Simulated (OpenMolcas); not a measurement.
# triplet SO2: a chain of runs

Wanted: a single-point energy (UHF/STO-3G), then a single-point energy (CASSCF(2,2)/STO-3G), then a single-point energy (CASPT2(2,2)/STO-3G), then a single-point energy (SC-NEVPT2(2,2)/STO-3G), then the energy (MRCI(2,2)/STO-3G) of triplet SO2. 

The calculation is run with OpenMolcas 26.06.

3 further runs of the same task are left out: 1 that didn't finish, 2 set aside as unsound or not needed.

**What is known from experiment.**

In its ground state SO$_2$ is a bent molecule with two equivalent, short S–O bonds of multiple-bond character, whose motions are a symmetric stretch $\nu_1$, a bend $\nu_2$ and an antisymmetric stretch $\nu_3$.

For the ground state, FTIR absorption of 1000 µL/L SO$_2$ in SF$_6$ at about atmospheric pressure has its characteristic peak at $1360$ cm$^{-1}$ [2]. The source calls this the symmetrical stretch [2], but the position is that of $\nu_3$; $\nu_1$ lies well below it. The monomer in its stable site in solid argon at 10 K has $\nu_3$ at $1355.0$ cm$^{-1}$ [3], and the small difference may come from the matrix.

Most of the values here are for the excited $\tilde{C}\,^1B_2$ state. Its 0–0 origin, from rotationally resolved UV spectra of earlier work, is $42573.450 \pm 0.004$ cm$^{-1}$ (uncertainties for this state are $2\sigma$) [1]. This origin includes the change in zero-point energy, which puts it roughly 700 cm$^{-1}$ below the difference between the potential minima. The same earlier work gives $\nu_2 = 377.483 \pm 0.004$ cm$^{-1}$, and a Coriolis-deperturbed fit based on earlier data gives $\nu_1 = 960.047 \pm 0.019$ cm$^{-1}$ [1].

IR-UV double resonance fluorescence in a supersonic jet places the $\nu_3$ fundamental at $212.576 \pm 0.006$ cm$^{-1}$ and the deperturbed levels $(0,0,3)$ and $(0,0,5)$ at $890.943 \pm 0.011$ and $1595.795 \pm 0.013$ cm$^{-1}$ [1]. The step from one to three quanta is thus 678 cm$^{-1}$, more than three times the fundamental, so no harmonic ladder describes this mode. Combination levels include $(0,1,1)$ at $582.196 \pm 0.010$ cm$^{-1}$, also deperturbed, and $(1,0,1)$ at $1261.311 \pm 0.007$ cm$^{-1}$ [1].

The effective rotational constants of the $\tilde{C}$ zero-point level, again from earlier work, are $A = 1.15050 \pm 0.00009$, $B = 0.34751 \pm 0.00005$ and $C = 0.26537 \pm 0.00004$ cm$^{-1}$ [1]. With one quantum of $\nu_3$ they become $1.1474 \pm 0.0016$, $0.3444 \pm 0.0005$ and $0.2614 \pm 0.0004$ cm$^{-1}$ [1].

In the absorption band between 190 and 220 nm, trace SO$_2$ in SF$_6$ has a peak at $205.79$ nm, located from the common zero of first-derivative spectra taken with an excimer lamp [4]. It is a single vibronic feature and not a vertical excitation energy.

Double ionisation of an effusive jet by $40.81$ eV photons, followed by electron and ion coincidences, yields O$_2^+$ + S$^+$ with an onset at about $35.3$ eV and peak intensity at about $36.2$ eV [5]. The channel arises from dication states in the region of $^3B_1$, $^1B_1$ and $^1B_2$, and its onset is well above the thermodynamic threshold for ground-state products [5].

Sources

[1] "Observation of b$_2$ symmetry vibrational levels of the SO$_2$ $\tilde{\mbox{C}}$ $^1$B$_2$ state: Vibrational level staggering, Coriolis interactions, and rotation-vibration constants" (2016, arXiv:1604.06817)
[2] "Electrochemical and Infrared Absorption Spectroscopy Detection of SF6 Decomposition Products" (2017, doi:10.3390/s17112627)
[3] "Structure and IR Spectroscopic Properties of HNCO Complexes with SO2 Isolated in Solid Argon" (2021, doi:10.3390/molecules26216441)
[4] "Application of Excimer Lamp in Quantitative Detection of SF6 Decomposition Component SO2" (2021, doi:10.3390/s21248165)
[5] "Abiotic molecular oxygen production -- ionic pathway from sulphur dioxide" (2021, arXiv:2108.12672)

The runs below aren't set against these values.

## (1) The molecule

The species is SO2 (3 atoms), meant as a triplet with charge 0. SMILES of the parent species: `O=S=O`. The shape is that of a GFN2-xTB optimisation. That shape belongs to the parent species and isn't relaxed for this state.

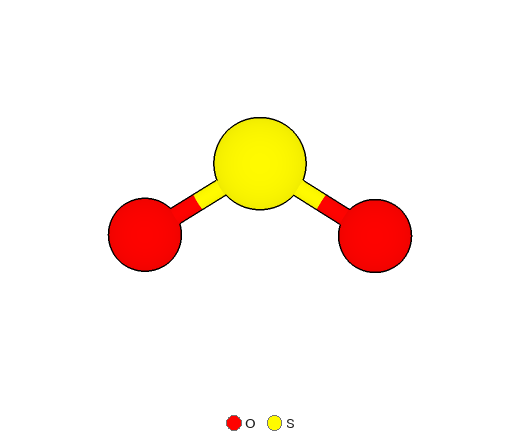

The structure, seen from a chosen angle (oxygen red, sulfur yellow).

## (2) The energy at UHF/STO-3G (run 1)

The input, step1.input:

```
&GATEWAY
BasLib = $CurrDir
Coord
3
bohr
O     -1.83350677     1.18986605    -0.86747878
S      0.52918001     0.70186318     0.36677694
O      1.30432677    -1.89172923     0.50070183
Basis = STO-3G
Group = NoSym
&SEWARD
&SCF
UHF
Spin = 3
Scramble = 0.25
PrOrbitals = 1 1
```

The basis set STO-3G is read from a file made from the Basis Set Exchange's data (not shown).

Command:

```
$ export MOLCAS_MEM=1860
$ pymolcas step1.input > step1.log
```

The program printed:

```text
--- Start Module: gateway ---
[...]
--- Stop Module: gateway /rc=_RC_ALL_IS_WELL_ ---
--- Start Module: seward ---
[...]
      Basis functions           19
--- Stop Module: seward /rc=_RC_ALL_IS_WELL_ ---
--- Start Module: scf ---
[...]
       Convergence after  30 Iterations
[...]
::    Total SCF energy                               -540.6564901989
[...]
      Total spin, S                                     1.0013257819
[...]
      Total electronic charge=   32.000000
      Total            charge=   -0.000000
[...]
      Dipole Moment (debye):
      Origin of the operator (angstrom)=    0.0699    0.0928    0.0485
                   X=  2.2521E-01               Y=  2.9841E-01               Z=  1.5605E-01           Total=  4.0512E-01
      Quadrupole Moment (debye*angstrom):
[...]
--- Stop Module: scf /rc=_RC_ALL_IS_WELL_ ---
[...]
```

It took 2.2 s on 1 thread of Arm Neoverse V1, shared host; peak memory 0.37 GiB.

## (3) A single-point energy at CASSCF(2,2)/STO-3G (run 2)

The input, step2.input:

```
>>> EXPORT MOLCAS_PRINT=2

&GATEWAY
  BasLib = $CurrDir
  Coord
  3
  bohr
  O     -1.83350677     1.18986605    -0.86747878
  S      0.52918001     0.70186318     0.36677694
  O      1.30432677    -1.89172923     0.50070183
  Basis = STO-3G
  Group = NoSym

&SEWARD

&RASSCF
  FileOrb = $CurrDir/step1.UnaOrb
  Spin = 3
  Nactel = 2 0 0
  Inactive = 15
  Ras2 = 2
  OrbListing = Nothing
  OrbAppear = Compact
```

The basis set STO-3G is read from a file made from the Basis Set Exchange's data (not shown).

Command:

```
$ export MOLCAS_MEM=1860
$ pymolcas step2.input > step2.log
```

The program printed:

```text
--- Start Module: gateway ---
[...]
--- Stop Module: gateway /rc=_RC_ALL_IS_WELL_ ---
--- Start Module: seward ---
[...]
      Basis functions           19
--- Stop Module: seward /rc=_RC_ALL_IS_WELL_ ---
--- Start Module: rasscf ---
[...]
      Number of active orbitals                  2
[...]
      Spin quantum number                      1.0
[...]
      Active orbitals                            2
[...]
      Number of CSFs                             1
[...]
      Number of root(s) required                 1
[...]
      Convergence after  7 iterations
[...]
      printout of CI-coefficients larger than  0.05 for root  1
      energy=    -540.654921
      conf/sym  11     Coeff  Weight
             1  uu   1.00000 1.00000
      Natural orbitals and occupation numbers for root  1
      sym 1:   1.000000   1.000000
      ************************************************************************************************************************
      *                                                    Final results                                                     *
[...]
::    RASSCF root number  1 Total energy:   -540.65492081
[...]
      Total electronic charge=   32.000000
      Total            charge=   -0.000000
[...]
      Dipole Moment (debye):
      Origin of the operator (angstrom)=    0.0699    0.0928    0.0485
                   X=  2.2422E-01               Y=  2.9708E-01               Z=  1.5533E-01           Total=  4.0331E-01
      Quadrupole Moment (debye*angstrom):
[...]
--- Stop Module: rasscf /rc=_RC_ALL_IS_WELL_ ---
[...]
```

Run time: 1.8 s. Hardware: 1 thread of Arm Neoverse V1, shared host; peak memory 0.37 GiB.

## (4) A single-point energy at CASPT2(2,2)/STO-3G (run 3)

The input, step3.inp:

```
&gateway
baslib = $CurrDir
coord
3
bohr
O     -1.83350677     1.18986605    -0.86747878
S      0.52918001     0.70186318     0.36677694
O      1.30432677    -1.89172923     0.50070183
basis = STO-3G
group = NoSym
&seward
&rasscf
fileorb = $CurrDir/step2.RasOrb
spin = 3
nactel = 2 0 0
inactive = 15
ras2 = 2
orblisting = Nothing
orbappear = Compact
&caspt2
imaginary = 0.1
frozen = 7
```

The basis set STO-3G is read from a file made from the Basis Set Exchange's data (not shown).

Command:

```
$ export MOLCAS_MEM=1860
$ pymolcas step3.inp > step3.log
```

The program printed:

```text
--- Start Module: gateway ---
[...]
--- Stop Module: gateway /rc=_RC_ALL_IS_WELL_ ---
[...]
      Basis functions           19
[...]
--- Start Module: rasscf ---
[...]
      Number of active orbitals                  2
[...]
      Spin quantum number                      1.0
[...]
      Active orbitals                            2
[...]
      Number of CSFs                             1
[...]
      Number of root(s) required                 1
[...]
      Convergence after  4 iterations
[...]
      printout of CI-coefficients larger than  0.05 for root  1
      energy=    -540.654921
      conf/sym  11     Coeff  Weight
             1  uu   1.00000 1.00000
      Natural orbitals and occupation numbers for root  1
      sym 1:   1.000000   1.000000
      ************************************************************************************************************************
      *                                                    Final results                                                     *
[...]
::    RASSCF root number  1 Total energy:   -540.65492081
[...]
      Total electronic charge=   32.000000
      Total            charge=   -0.000000
[...]
      Dipole Moment (debye):
      Origin of the operator (angstrom)=    0.0699    0.0928    0.0485
                   X=  2.2423E-01               Y=  2.9708E-01               Z=  1.5533E-01           Total=  4.0332E-01
      Quadrupole Moment (debye*angstrom):
[...]
--- Stop Module: rasscf /rc=_RC_ALL_IS_WELL_ ---
--- Start Module: caspt2 ---
[...]
      E2 (Variational):          -0.0585303433
      Total energy:            -540.7134511527
[...]
      Reference weight:           0.97224
[...]
::    CASPT2 Root  1     Total energy:   -540.71345115
[...]
--- Stop Module: caspt2 /rc=_RC_ALL_IS_WELL_ ---
[...]
```

Run time: 1.9 s. Hardware: 1 thread of Arm Neoverse V1, shared host; peak memory 0.37 GiB.

## (5) The energy at SC-NEVPT2(2,2)/STO-3G (run 4)

The input, step4.input:

```
* O2S NEVPT2
&GATEWAY
BASLIB = $CurrDir
COORD
3
bohr
O     -1.83350677     1.18986605    -0.86747878
S      0.52918001     0.70186318     0.36677694
O      1.30432677    -1.89172923     0.50070183
BASIS = STO-3G
GROUP = NoSym
&SEWARD
&RASSCF
FILEORB = $CurrDir/step2.RasOrb
SPIN = 3
NACTEL = 2 0 0
INACTIVE = 15
RAS2 = 2
ORBLISTING = Nothing
ORBAPPEAR = Compact
&CASPT2
SC-NEVPT2
FROZEN = 7
```

The basis set STO-3G is read from a file made from the Basis Set Exchange's data (not shown).

Command:

```
$ export MOLCAS_MEM=1860
$ pymolcas step4.input > step4.log
```

The program printed:

```text
--- Start Module: gateway ---

                                              &GATEWAY

                       available to each process: 1.9 GB of memory, 1 thread

 Basis Set     1 Label: O.STO-3G
 Basis set is read from library:.
 basistype.tbl is not found

 Basis Set     2 Label: S.STO-3G
 Basis set is read from library:.
 basistype.tbl is not found

 Basis Set     3 Label: O.STO-3G
 Basis set is read from library:.
 basistype.tbl is not found

++    Symmetry information:
      ---------------------

[... 218 lines left out ...]
      Note: transformation to natural orbitals
[... 7 lines left out ...]
      Natural orbitals and occupation numbers for root  1
[... 20 lines left out ...]
      Final state energy(ies):
[... 60 lines left out ...]
      Natural orbitals for root   1 are written to the RASORB.1 file
[... 75 lines left out ...]
 Compute H0 matrices for state    1
[... 14 lines left out ...]
--- Stop Module: caspt2 /rc=-6 ---

.########################.
.# Non-zero return code #.
.########################.

    Timing: Wall=1.59 User=1.18 System=0.39
```

Wall time 1.9 s (1 thread of Arm Neoverse V1, shared host); peak memory 0.37 GiB.

The program stopped with an error.

## (6) A single-point energy at MRCI(2,2)/STO-3G (run 5)

The input, step5.input:

```
&gateway
baslib
$CurrDir
coord
3
bohr
O     -1.83350677     1.18986605    -0.86747878
S      0.52918001     0.70186318     0.36677694
O      1.30432677    -1.89172923     0.50070183
basis
STO-3G
group
NoSym
&seward
&rasscf
fileorb
$CurrDir/step2.RasOrb
spin
3
nactel
2 0 0
inactive
15
ras2
2
orblisting
Nothing
orbappear
Compact
&motra
lumorb
frozen
7
&guga
electrons
18
spin
3
inactive
8
active
2
ciall
1
&mrci
sdci
```

The basis set STO-3G is read from a file made from the Basis Set Exchange's data (not shown).

Command:

```
$ export MOLCAS_MEM=1860
$ pymolcas step5.input > step5.log
```

The program printed:

```text
--- Start Module: gateway ---
[...]
--- Stop Module: gateway /rc=_RC_ALL_IS_WELL_ ---
[...]
      Basis functions           19
[...]
      Number of active orbitals                  2
[...]
      Spin quantum number                      1.0
[...]
      Active orbitals                            2
[...]
      Number of CSFs                             1
[...]
      Number of root(s) required                 1
[...]
      Convergence after  4 iterations
[...]
      printout of CI-coefficients larger than  0.05 for root  1
      energy=    -540.654921
      conf/sym  11     Coeff  Weight
             1  uu   1.00000 1.00000
      Natural orbitals and occupation numbers for root  1
      sym 1:   1.000000   1.000000
      ************************************************************************************************************************
      *                                                    Final results                                                     *
[...]
::    RASSCF root number  1 Total energy:   -540.65492081
[...]
      Dipole Moment (debye):
      Origin of the operator (angstrom)=    0.0699    0.0928    0.0485
                   X=  2.2423E-01               Y=  2.9708E-01               Z=  1.5533E-01           Total=  4.0332E-01
      Quadrupole Moment (debye*angstrom):
[...]
--- Start Module: guga ---
[...]
--- Stop Module: guga /rc=_RC_ALL_IS_WELL_ ---
--- Start Module: mrci ---
[...]
       (But an ACPF correction will be computed)
       USE THE DEFAULT ACPF G-VALUE GFAC=  0.11111111111111110
[...]
                      CI ENERGY:  -540.72995697
[...]
                ACPF CORRECTION:    -0.00410963
[...]
      Total electronic charge=   32.000000
      Total            charge=   -0.000000
[...]
     ACPF CORRECTION:     -0.00410963
[...]
  CI State   1     Total energy:   -540.72995697     QDav:     -0.00465520     QACPF:     -0.00410963
[...]
```

Run time: 2.1 s. Hardware: 1 thread of Arm Neoverse V1, shared host; peak memory 0.37 GiB.

## (7) What came out

| quantity | value |
| --- | --- |
| run 1, UHF/STO-3G: total energy | -540.65649 Eh |
| run 1, UHF/STO-3G: dipole moment | 0.41 D |
| run 1, UHF/STO-3G: HOMO energy (highest over α and β) | -6.95 eV |
| run 1, UHF/STO-3G: LUMO energy (lowest over α and β) | 6.85 eV |
| run 1, UHF/STO-3G: ⟨S²⟩ | 2.004 |
| run 2, CASSCF(2,2)/STO-3G: total energy | -540.65492 Eh |
| run 2, CASSCF(2,2)/STO-3G: dipole moment (CASSCF density) | 0.40 D |
| run 3, CASPT2(2,2)/STO-3G: total energy | -540.71345 Eh |
| run 3, CASPT2(2,2)/STO-3G: dipole moment (CASSCF density) | 0.40 D |
| run 5, MRCI(2,2)/STO-3G: total energy | -540.72996 Eh |
| run 5, MRCI(2,2)/STO-3G: dipole moment (CASSCF density) | 0.40 D |
| run 4, SC-NEVPT2(2,2)/STO-3G | no result (crashed) |

In words: Mulliken charges (run 2, CASSCF(2,2)/STO-3G) run from -0.30 on O1 to +0.60 on S2; they depend strongly on the basis. Mulliken charges (run 5, MRCI(2,2)/STO-3G) of the CASSCF density run from -0.30 on O1 to +0.60 on S2; they depend strongly on the basis. 1 of the 5 runs did not end normally.
